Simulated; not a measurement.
## The vacancy V_F in MgF2 (P4_2/mnm) at charge 0

One charge state (0) of a vacancy in MgF2 (P4_2/mnm), run in a cell of 72 host atoms with 1 F taken out.

Main program and level: unnamed code; plane-wave PAW DFT, PBEsol; relaxation and single points of a defect supercell.

## Step 1: Starting point

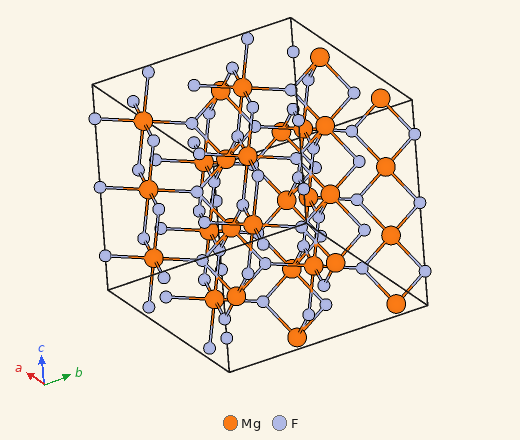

The cell as given, from a free direction (magnesium orange, fluorine light blue). Bonds to atoms that aren't drawn are left out. Some periodic images of atoms are drawn too.

The cell holds 71 atoms: 24 Mg and 47 F. Its edges and angles: a = 9.140 Å, b = 9.140 Å, c = 9.053 Å, α = 90.0°, β = 90.0°, γ = 90.0°. It derives from MgF2 (space group P4_2/mnm). Nearest the centre at fractional (0.402, 0.598, 0.500): Mg25 at 1.96 Å, Mg67 at 1.97 Å, Mg61 at 1.97 Å, F47 at 2.54 Å, F70 at 2.78 Å, F15 at 2.78 Å, F64 at 2.78 Å, F9 at 2.78 Å.

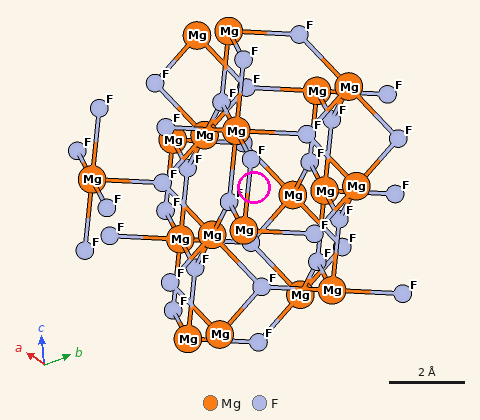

The atoms within 5 Å of the centre. A ring marks the centre wherever it is empty.

Known beforehand: the electronic dielectric constant, (2.03, 2.03, 2.06), and the static one, (5.73, 5.73, 4.84), from a response run on this crystal (DFPT, PBEsol) at that run's own cell.

The relaxed host is scaled by −1.5 % along all axes; the dielectric constants are those of the unstrained host.

The cell's shortest repeat is 9.1 Å.

The total moment is held at 1 μB.

## Step 2: Geometry, PBEsol

Random displacements of about 0.05 Å break the site symmetry at the start, so that the relaxation can reach a distorted minimum if there is one. Forces are taken at one point at (¼, ¼, ¼). The electron count is odd, so at least one spin is unpaired; this run locks the moment at 1 μB.

q0_M1.relax/input.yaml reads:

```yaml
crystal:
  lattice:
    - [9.13955617, 0.0, 0.0]
    - [0.0, 9.13955617, 0.0]
    - [0.0, 0.0, 9.0530597]
  atoms:
    - { symbol: Mg, position: [0.25, 0.25, 0.16666667] }
    - { symbol: Mg, position: [0.0, 0.0, 0.0] }
    - { symbol: F, position: [0.34826869, 0.34826869, 0.0] }
    - { symbol: F, position: [0.40173131, 0.09826869, 0.16666667] }
    - { symbol: F, position: [0.15173131, 0.15173131, 0.0] }
    - { symbol: F, position: [0.09826869, 0.40173131, 0.16666667] }
    - { symbol: Mg, position: [0.25, 0.25, 0.5] }
    - { symbol: Mg, position: [0.0, 0.0, 0.33333333] }
    - { symbol: F, position: [0.34826869, 0.34826869, 0.33333333] }
    - { symbol: F, position: [0.40173131, 0.09826869, 0.5] }
    - { symbol: F, position: [0.15173131, 0.15173131, 0.33333333] }
    - { symbol: F, position: [0.09826869, 0.40173131, 0.5] }
    - { symbol: Mg, position: [0.25, 0.25, 0.83333333] }
    - { symbol: Mg, position: [0.0, 0.0, 0.66666667] }
    - { symbol: F, position: [0.34826869, 0.34826869, 0.66666667] }
    - { symbol: F, position: [0.40173131, 0.09826869, 0.83333333] }
    - { symbol: F, position: [0.15173131, 0.15173131, 0.66666667] }
    - { symbol: F, position: [0.09826869, 0.40173131, 0.83333333] }
    - { symbol: Mg, position: [0.25, 0.75, 0.16666667] }
    - { symbol: Mg, position: [0.0, 0.5, 0.0] }
    - { symbol: F, position: [0.34826869, 0.84826869, 0.0] }
    - { symbol: F, position: [0.40173131, 0.59826869, 0.16666667] }
    - { symbol: F, position: [0.15173131, 0.65173131, 0.0] }
    - { symbol: F, position: [0.09826869, 0.90173131, 0.16666667] }
    - { symbol: Mg, position: [0.25, 0.75, 0.5] }
    - { symbol: Mg, position: [0.0, 0.5, 0.33333333] }
    - { symbol: F, position: [0.34826869, 0.84826869, 0.33333333] }
    - { symbol: F, position: [0.15173131, 0.65173131, 0.33333333] }
    - { symbol: F, position: [0.09826869, 0.90173131, 0.5] }
    - { symbol: Mg, position: [0.25, 0.75, 0.83333333] }
    - { symbol: Mg, position: [0.0, 0.5, 0.66666667] }
    - { symbol: F, position: [0.34826869, 0.84826869, 0.66666667] }
    - { symbol: F, position: [0.40173131, 0.59826869, 0.83333333] }
    - { symbol: F, position: [0.15173131, 0.65173131, 0.66666667] }
    - { symbol: F, position: [0.09826869, 0.90173131, 0.83333333] }
    - { symbol: Mg, position: [0.75, 0.25, 0.16666667] }
    - { symbol: Mg, position: [0.5, 0.0, 0.0] }
    - { symbol: F, position: [0.84826869, 0.34826869, 0.0] }
    - { symbol: F, position: [0.90173131, 0.09826869, 0.16666667] }
    - { symbol: F, position: [0.65173131, 0.15173131, 0.0] }
    - { symbol: F, position: [0.59826869, 0.40173131, 0.16666667] }
    - { symbol: Mg, position: [0.75, 0.25, 0.5] }
    - { symbol: Mg, position: [0.5, 0.0, 0.33333333] }
    - { symbol: F, position: [0.84826869, 0.34826869, 0.33333333] }
    - { symbol: F, position: [0.90173131, 0.09826869, 0.5] }
    - { symbol: F, position: [0.65173131, 0.15173131, 0.33333333] }
    - { symbol: F, position: [0.59826869, 0.40173131, 0.5] }
    - { symbol: Mg, position: [0.75, 0.25, 0.83333333] }
    - { symbol: Mg, position: [0.5, 0.0, 0.66666667] }
    - { symbol: F, position: [0.84826869, 0.34826869, 0.66666667] }
    - { symbol: F, position: [0.90173131, 0.09826869, 0.83333333] }
    - { symbol: F, position: [0.65173131, 0.15173131, 0.66666667] }
    - { symbol: F, position: [0.59826869, 0.40173131, 0.83333333] }
    - { symbol: Mg, position: [0.75, 0.75, 0.16666667] }
    - { symbol: Mg, position: [0.5, 0.5, 0.0] }
    - { symbol: F, position: [0.84826869, 0.84826869, 0.0] }
    - { symbol: F, position: [0.90173131, 0.59826869, 0.16666667] }
    - { symbol: F, position: [0.65173131, 0.65173131, 0.0] }
    - { symbol: F, position: [0.59826869, 0.90173131, 0.16666667] }
    - { symbol: Mg, position: [0.75, 0.75, 0.5] }
    - { symbol: Mg, position: [0.5, 0.5, 0.33333333] }
    - { symbol: F, position: [0.84826869, 0.84826869, 0.33333333] }
    - { symbol: F, position: [0.90173131, 0.59826869, 0.5] }
    - { symbol: F, position: [0.65173131, 0.65173131, 0.33333333] }
    - { symbol: F, position: [0.59826869, 0.90173131, 0.5] }
    - { symbol: Mg, position: [0.75, 0.75, 0.83333333] }
    - { symbol: Mg, position: [0.5, 0.5, 0.66666667] }
    - { symbol: F, position: [0.84826869, 0.84826869, 0.66666667] }
    - { symbol: F, position: [0.90173131, 0.59826869, 0.83333333] }
    - { symbol: F, position: [0.65173131, 0.65173131, 0.66666667] }
    - { symbol: F, position: [0.59826869, 0.90173131, 0.83333333] }
  host:
    repeats: [2, 2, 3]
    atoms:
      - { symbol: Mg, position: [0.5, 0.5, 0.5] }
      - { symbol: Mg, position: [0.0, 0.0, 0.0] }
      - { symbol: F, position: [0.69653738, 0.69653738, 0.0] }
      - { symbol: F, position: [0.80346262, 0.19653738, 0.5] }
      - { symbol: F, position: [0.30346262, 0.30346262, 0.0] }
      - { symbol: F, position: [0.19653738, 0.80346262, 0.5] }
basis:
  ecutwfc: 420
  xc_grid: 2
hamiltonian:
  xc: pbesol
  pseudopotentials: { kind: paw, paw: { folder: soft_1 }, xc_functional: pbe }
kpoints:
  mp_grid: { grid: [1, 1, 1], shift: [0.25, 0.25, 0.25] }
magnetization:
  spin_polarized: true
  initial_magnetization: 1
  spin_locking: { lock_magnetization: hard }
scf:
  occupations: { method: fixed }
  max_iter: 80
output:
  forces: true
  charged_corrections:
    epsilon: [2.03, 2.03, 2.06]
    static_epsilon: [5.73, 5.73, 4.84]
    defect_position: [0.401731, 0.598269, 0.5]
relax:
  f_tol: 0.02
  max_steps: 80
  random_displacement: { amplitude: 0.05, seed: 8892 }
checkpoint:
  write: "../q0_M1.relax.run"
  compress: false
  write_wavefunctions: true
  write_every: 100000
```

Launch:

```sh
dft run input.yaml --threads 4 --pin off --max-ram 7536MiB --backend cpu --events-out ev --progress --plain --runs-dir out
```

Numbers of over 12 decimals in the logs are rounded to 6 here.

The log of the run:

```text
[... repeated set-up lines and file paths are left out, and long positions are rounded to six places ...]
Engine: dft, x86_64-unknown-linux-gnu
Pseudopotentials: kind: paw
Pseudopotential: Mg, paw, valence charge 10, recommended cutoff 420 eV (normal), soft_1/Mg.paw
Pseudopotential: F, paw, valence charge 7, recommended cutoff 420 eV (normal), soft_1/F.paw
Functional definition: PBEsol
  exchange = pbesol_x
  correlation = pbesol_c
Crystal: 71 atoms, lattice volume = 756.216 Å³
Basis set: ecut = 420 eV, 14787 PW (Γ), exchange–correlation on 128×128×128 points (8 copies of the dense FFT grid, shifted against one another)
Bands: 356, of which v1, the nominal top of the filled ones, is band 285 counted from 1 (284 counted from 0)
Symmetry: 1 space group operations
k-points: 1
Non-local potential: Mg, projectors of the file, l = 0: 3, l = 1: 2, l = 2: 1
Non-local potential: F, projectors of the file, l = 0: 2, l = 1: 2, l = 2: 1
PAW form: soft (Blöchl's): semilocal exchange-correlation on the pseudo side does not see the compensation charge
PAW frozen core: Mg, regenerated for the run's functional, and the local potential with it (the file was generated under x = pbe(κ = 0.804, μ = 0.219515), c = pbe(β = 0.066725))
PAW frozen core: F, regenerated for the run's functional, and the local potential with it (the file was generated under x = pbe(κ = 0.804, μ = 0.219515), c = pbe(β = 0.066725))
PAW one-centre angular grid: Mg, 110 points (default); XC on 64 Gauss nodes
PAW one-centre angular grid: F, 110 points (default); XC on 64 Gauss nodes
Initial density: superposition of atomic densities (chi_scale 0.1, normalization cell, long waves kept (reshape's long-wave potential 0.39 eV rms))
Starting moments: Σ|m| = 1 μB on 71 of 71 sites
Initial wavefunctions: pseudopotential atomic-orbital guess
Functional: x = pbesol(κ = 0.804, μ = 0.123457), c = pbesol(β = 0.046)
SCF iter   1: F=—  HF=-83650.209116 eV  |F-HF|=—  |Δ(HF+E_count)|=         —  Δρ=5.94e-2 (↑5.82e-2 ↓5.94e-2)  dr2=7.14e1  dr2_m=9.54e-2  M=1.000 μB ∫|m|=1.050 μB  β_m=0.30  ethr=3.10e-3  ⟨swp⟩=4.0  Hψ=2116  notcnv=0  defer=136
preconditioner: auto → Resta (q_TF=auto, 2.602 Å⁻¹)  ε∞=3.0  [insulator: Δε(μ)=3.196 eV  Ē_g=18.627 eV  n_scr=250 (ndim 8)  ℏωp=26.2 eV  f_vac=0.003  ε∞_Penn≈3.0]
spin=Collinear: Resta preconditioning applied to the charge; magnetization (m = ρ↑ − ρ↓) channel mixes plain (no charge-response kernel on spin).
SCF iter   2: F=—  HF=-83633.749213 eV  |F-HF|=—  |Δ(HF+E_count)|=    1.65e1  Δρ=3.53e-2 (↑3.42e-2 ↓3.53e-2)  dr2=2.90e1  dr2_m=5.07e-2  M=1.000 μB ∫|m|=1.040 μB  β_m=0.50  ethr=3.10e-3  ⟨swp⟩=2.0  Hψ=1292  notcnv=0  defer=132
SCF iter   3: F=—  HF=-83625.744129 eV  |F-HF|=—  |Δ(HF+E_count)|=    8.01e0  Δρ=9.75e-3 (↑9.50e-3 ↓9.75e-3)  dr2=3.37e0  dr2_m=4.11e-3  M=1.000 μB ∫|m|=1.019 μB  β_m=0.63  ethr=3.10e-3  ⟨swp⟩=3.0  Hψ=1509  notcnv=0  defer=138
SCF iter   4: F=—  HF=-83624.955330 eV  |F-HF|=—  |Δ(HF+E_count)|=   7.89e-1  Δρ=2.30e-3 (↑2.21e-3 ↓2.30e-3)  dr2=1.73e-1  dr2_m=2.21e-4  M=1.000 μB ∫|m|=1.025 μB  β_m=0.72  ethr=5.93e-4  ⟨swp⟩=3.0  Hψ=1172  notcnv=0  defer=136
SCF iter   5: F=—  HF=-83624.966287 eV  |F-HF|=—  |Δ(HF+E_count)|=   1.10e-2  Δρ=7.45e-4 (↑7.45e-4 ↓7.26e-4)  dr2=1.17e-2  dr2_m=7.47e-5  M=1.000 μB ∫|m|=1.014 μB  β_m=0.86  ethr=3.04e-5  ⟨swp⟩=3.5  Hψ=1144  notcnv=0  defer=139
SCF iter   6: F=—  HF=-83624.976229 eV  |F-HF|=—  |Δ(HF+E_count)|=   9.94e-3  Δρ=5.32e-4 (↑5.32e-4 ↓5.29e-4)  dr2=4.54e-3  dr2_m=1.07e-6  M=1.000 μB ∫|m|=1.013 μB  β_m=0.72  ethr=2.06e-6  ⟨swp⟩=3.0  Hψ=1080  notcnv=0  defer=139
SCF iter   7: F=—  HF=-83624.977184 eV  |F-HF|=—  |Δ(HF+E_count)|=   9.55e-4  Δρ=7.22e-5 (↑6.95e-5 ↓7.22e-5)  dr2=1.03e-4  dr2_m=6.19e-7  M=1.000 μB ∫|m|=1.013 μB  β_m=0.82  ethr=7.98e-7  ⟨swp⟩=2.0  Hψ=1093  notcnv=0  defer=139
SCF iter   8: F=—  HF=-83624.977342 eV  |F-HF|=—  |Δ(HF+E_count)|=   1.57e-4  Δρ=2.43e-5 (↑2.38e-5 ↓2.43e-5)  dr2=1.15e-5  dr2_m=4.56e-8  M=1.000 μB ∫|m|=1.013 μB  β_m=0.83  ethr=1.80e-8  ⟨swp⟩=2.0  Hψ=1127  notcnv=0  defer=139
SCF iter   9: F=-83624.977356 eV  HF=-83624.977356 eV  |F-HF|=1.22e-7  |Δ(HF+E_count)|=   1.42e-5  Δρ=8.42e-6 (↑7.57e-6 ↓8.42e-6)  dr2=1.11e-6  dr2_m=1.45e-8  M=1.000 μB ∫|m|=1.013 μB  ethr=1.76e-9  ⟨swp⟩=3.0  Hψ=1830  notcnv=0
SCF 1 converged in 9 iterations: F = -83624.977356 eV  dr2 = 1.11e-6
  greatest PAW one-centre occupation: 1.000 electrons in one spin orbital (limit 2), on the Mg atom at site 54 (counted from 0), in its partial waves of l = 0
relax step   1: F+E_penalty+E_count = -83624.97735596 eV  Δ(F+E_penalty+E_count) = +0.000e0 eV  max|allowed force component| = 9.093e-1 eV/Å  Δτ_max = 0.0000 Å  (9 SCF iters, dr2 threshold 1.00e-5 eV, accepted)
[... the SCF cycles and remarks between the steps are left out from here to the last step ...]
relax step   2: F+E_penalty+E_count = -83625.42121514 eV  Δ(F+E_penalty+E_count) = -4.439e-1 eV  max|allowed force component| = 5.931e-1 eV/Å  Δτ_max = 0.0394 Å  (5 SCF iters, dr2 threshold 5.17e-5 eV, accepted)
relax step   3: F+E_penalty+E_count = -83625.80975594 eV  Δ(F+E_penalty+E_count) = -3.885e-1 eV  max|allowed force component| = 2.904e-2 eV/Å  Δτ_max = 0.0576 Å  (6 SCF iters, dr2 threshold 2.20e-5 eV, accepted)
relax step   4: F+E_penalty+E_count = -83625.80975678 eV  Δ(F+E_penalty+E_count) = -8.414e-7 eV  max|allowed force component| = 2.864e-2 eV/Å  Δτ_max = 0.0000 Å  (4 SCF iters, accepted)
SCF iter   1: F=—  HF=-83625.808984 eV  |F-HF|=—  |Δ(HF+E_count)|=         —  Δρ=3.42e-4 (↑3.35e-4 ↓3.42e-4)  dr2=1.38e-3  dr2_m=3.03e-6  M=1.000 μB ∫|m|=1.014 μB  β_m=0.30  ethr=5.32e-6  ⟨swp⟩=5.0  Hψ=1263  notcnv=0  defer=139
SCF iter   2: F=—  HF=-83625.808882 eV  |F-HF|=—  |Δ(HF+E_count)|=   1.02e-4  Δρ=2.42e-4 (↑2.37e-4 ↓2.42e-4)  dr2=7.05e-4  dr2_m=1.53e-6  M=1.000 μB ∫|m|=1.014 μB  β_m=0.65  ethr=2.43e-7  ⟨swp⟩=1.0  Hψ=760  notcnv=0  defer=138
SCF iter   3: F=—  HF=-83625.808788 eV  |F-HF|=—  |Δ(HF+E_count)|=   9.43e-5  Δρ=1.80e-5 (↑1.77e-5 ↓1.80e-5)  dr2=4.93e-6  dr2_m=1.01e-8  M=1.000 μB ∫|m|=1.014 μB  β_m=0.69  ethr=1.24e-7  ⟨swp⟩=2.0  Hψ=1129  notcnv=0  defer=130
SCF iter   4: F=—  HF=-83625.810509 eV  |F-HF|=—  |Δ(HF+E_count)|=   1.72e-3  Δρ=8.91e-6 (↑8.89e-6 ↓8.91e-6)  dr2=1.18e-6  dr2_m=1.76e-9  M=1.000 μB ∫|m|=1.014 μB  β_m=0.69  ethr=8.67e-10  ⟨swp⟩=2.5  Hψ=1103  notcnv=0  defer=128
SCF iter   5: F=-83625.810509 eV  HF=-83625.810509 eV  |F-HF|=2.59e-8  |Δ(HF+E_count)|=   1.35e-7  Δρ=1.83e-6 (↑1.78e-6 ↓1.83e-6)  dr2=7.10e-8  dr2_m=1.52e-10  M=1.000 μB ∫|m|=1.014 μB  ethr=1.76e-11  ⟨swp⟩=3.0  Hψ=2390  notcnv=0
SCF 5 converged in 5 iterations: F = -83625.810509 eV  dr2 = 7.10e-8
relax step   5: F+E_penalty+E_count = -83625.81050946 eV  Δ(F+E_penalty+E_count) = -7.527e-4 eV  max|allowed force component| = 3.426e-3 eV/Å  Δτ_max = 0.0067 Å  (5 SCF iters, accepted)
NSCF: frozen V_eff on 1 k-points
the band table was solved once a step of the walk had ended and its energy, with any forces and stress, was formed, with the checks that follow a solve (2973 applications of the Hamiltonian). They found nothing against the state; [...]
SCF converged after 5 iterations
Magnetization: 1.0000 μB (285.0000 up, 284.0000 down)
Absolute magnetization: 1.0100 μB (∫|ρ↑−ρ↓|, with the PAW one-centre terms)
Spin contamination: 0.0009 ħ² per cell (⟨S²⟩ above its minimum at these occupations)
Per-site moments (μB) at R_I (Å): [(0.000290255, 0.806426), (3.1757475587373276e-5, 0.805537), (0.000294218, 0.807575), [... 68 left out ...]
Free energy (F): -83625.810509 eV
Harris-Foulkes:  -83625.810509 eV  (|F-HF|=2.59e-8)
Internal energy: -83625.810509 eV  (E = F + TS)
E sigma→0 (E₀):  -83625.810509 eV
Fermi energy:    7.675711 (↑ 7.675711, ↓ 2.437292) eV
--- Per-component energies (eV) ---
  E_band       = -9656.907953
  E_kinetic    = 11078.243705
  E_local      = -65401.396217  (includes V_loc(G=0)·N_el)
  E_nonlocal   = 8804.760040
  E_hartree    = 22885.135749
  E_xc         = -4240.108502
  E_vxc        = -5477.525509  (∫ρ·V_xc dr)
  E_paw        = -16274.856904  (= ΣΔE_a)
  E_vpaw       = -4431.287883  (= ΣTr[D̂ρ^β])
  E_aug_tail   = 0.022849  (compensation charges beyond the density's cutoff)
  E_ewald      = -40481.018729
  E_core_change = 3.407501  (= ΣΔE_core)
  E_smearing   = -0.000000  (= −TS)
  E_closure    = -0.000000  (closes the sum)
  Σ components = -83625.810509   (vs F -83625.810509, Δ=0.00e0)
--- Forces (eV/Å), atoms counted from 1 ---
  atom   1  Mg     0.00054897     0.00068892    -0.00102522
  atom   2  Mg    -0.00163803    -0.00058883    -0.00008005
  [... 6 atoms left out ...]
  atom   9  F      0.00039155     0.00192246     0.00196071
  [... 5 atoms left out ...]
  atom  15  F      0.00040310     0.00166170    -0.00111364
  [... 9 atoms left out ...]
  atom  25  Mg    -0.00109997     0.00052786    -0.00012793
  [... 6 atoms left out ...]
  atom  32  F      0.00050630    -0.00191870    -0.00230976
  [... 1 atom left out ...]
  atom  34  F      0.00275067    -0.00099957    -0.00124435
  [... 12 atoms left out ...]
  atom  47  F     -0.00249369     0.00203666     0.00074111
  [... 13 atoms left out ...]
  atom  61  Mg     0.00164998    -0.00121261     0.00079464
  [... 2 atoms left out ...]
  atom  64  F     -0.00342549    -0.00040634     0.00188791
  [... 2 atoms left out ...]
  atom  67  Mg     0.00152659    -0.00043861    -0.00094965
  [... 2 atoms left out ...]
  atom  70  F     -0.00259971     0.00019803    -0.00200693
  [... 1 atom left out ...]
  max |Σ_I F_I| component: 2.92e-5 eV/Å
--- Band table (eV) ---
  k-point 0 ↑: bands = ["-67.8770", "-67.8263", "-67.8250", "-67.7348", [... 348 left out ...] "18.4768", "18.5252", "18.5368", "18.5759"]
  k-point 0 ↓: bands = ["-67.8546", "-67.8045", "-67.8033", "-67.7340", [... 348 left out ...] "18.5085", "18.5507", "18.5712", "18.5970"]
--- Relaxed structure (5 steps of the walk, 5 accepted, 0 SCFs on fresh bases) ---
  F+E_penalty+E_count = -83625.81050946 eV   max|allowed force component| = 3.426e-3 eV/Å
  atoms:
    - { symbol: Mg, position: [0.250194, 0.249942, 0.166288] }
    - { symbol: Mg, position: [0.000585, 0.000119, -0.000270] }
    [... 6 atoms left out ...]
    - { symbol: F, position: [0.348360, 0.349747, 0.332895] }
    [... 5 atoms left out ...]
    - { symbol: F, position: [0.348380, 0.349778, 0.666532] }
    [... 9 atoms left out ...]
    - { symbol: Mg, position: [0.254394, 0.746278, 0.499727] }
    [... 6 atoms left out ...]
    - { symbol: F, position: [0.350973, 0.847296, 0.666356] }
    [... 1 atom left out ...]
    - { symbol: F, position: [0.153280, 0.649756, 0.666311] }
    [... 12 atoms left out ...]
    - { symbol: F, position: [0.596981, 0.403749, 0.499720] }
    [... 13 atoms left out ...]
    - { symbol: Mg, position: [0.498678, 0.501991, 0.332750] }
    [... 2 atoms left out ...]
    - { symbol: F, position: [0.650869, 0.652357, 0.332913] }
    [... 2 atoms left out ...]
    - { symbol: Mg, position: [0.498705, 0.501998, 0.666715] }
    [... 2 atoms left out ...]
    - { symbol: F, position: [0.650888, 0.652367, 0.666577] }
    [... 1 atom left out ...]
```

The job ended after 77 s (4 threads of Intel Xeon Platinum 8223CL at 3.00GHz (Skylake/Cascade Lake), shared host; peak memory 3 GiB).

Step by step:

```
step  energy less that of the first step (eV)  largest force component (eV/Å)
   1                                   0.0000                          0.9093
   2                                  -0.4439                          0.5931
   3                                  -0.8324                          0.0290
   4                                  -0.8324                          0.0286
   5                                  -0.8332                          0.0034
```

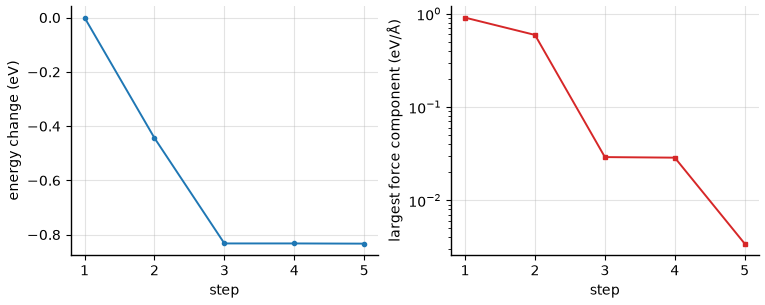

Energy and largest force along the relaxation.

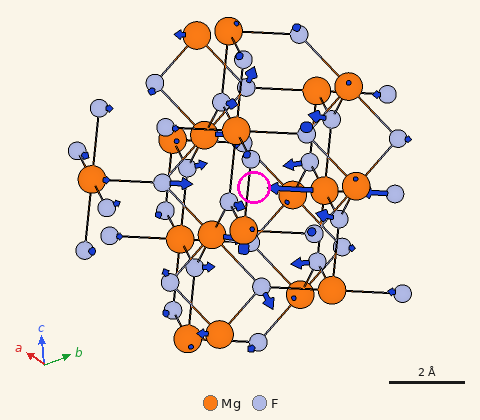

Displacements in the relaxation from the typed sites near the centre, exaggerated, the mean shift taken out; the longest in the cell stands for 0.05 Å. A ring marks the centre wherever it is empty.

The atoms that moved most (Å, from the sites as typed, ahead of the random displacement, the mean shift of all atoms taken out):

```csv
atom,dx,dy,dz,length
Mg25,0.035,-0.035,0.000,0.049
F29,0.022,-0.021,0.000,0.030
Mg61,-0.018,0.018,-0.003,0.025
Mg67,-0.017,0.018,0.003,0.025
F47,-0.017,0.018,0.000,0.025
F27,0.019,-0.009,0.001,0.021
F32,0.019,-0.010,0.000,0.021
F34,0.009,-0.019,-0.001,0.021
```

The largest force component ends at 0.0034 eV/Å, within the tolerance of 0.02 eV/Å. The energy fell by 0.83 eV, counted from the randomly displaced start.

Neighbours of the ideal centre at the end:

```
atom  distance (Å)
Mg25         1.909
Mg67         1.959
Mg61         1.963
 F47         2.519
 F34         2.765
 F28         2.768
 F32         2.768
 F15         2.769
 F27         2.771
  F9         2.772
 F70         2.776
 F64         2.778
```

(Continued in part 2 of 2.)

[Logs are printed without paths, hosts, clocks, repeated set-up lines and the standing remarks that a program may print on its own settings, such as how far it seeks lower states.]

[Hosts, paths, dates, database ids (printed as entryN), source tags and the programs' standing remarks are cut or masked in the printed files.]

[A defect's name tells the site on which it was built; relaxed atoms can leave that site.]

[For some hosts the program warned that the k-mesh of the response run may be too coarse for force constants and the static dielectric constant; such warnings are not shown here.]
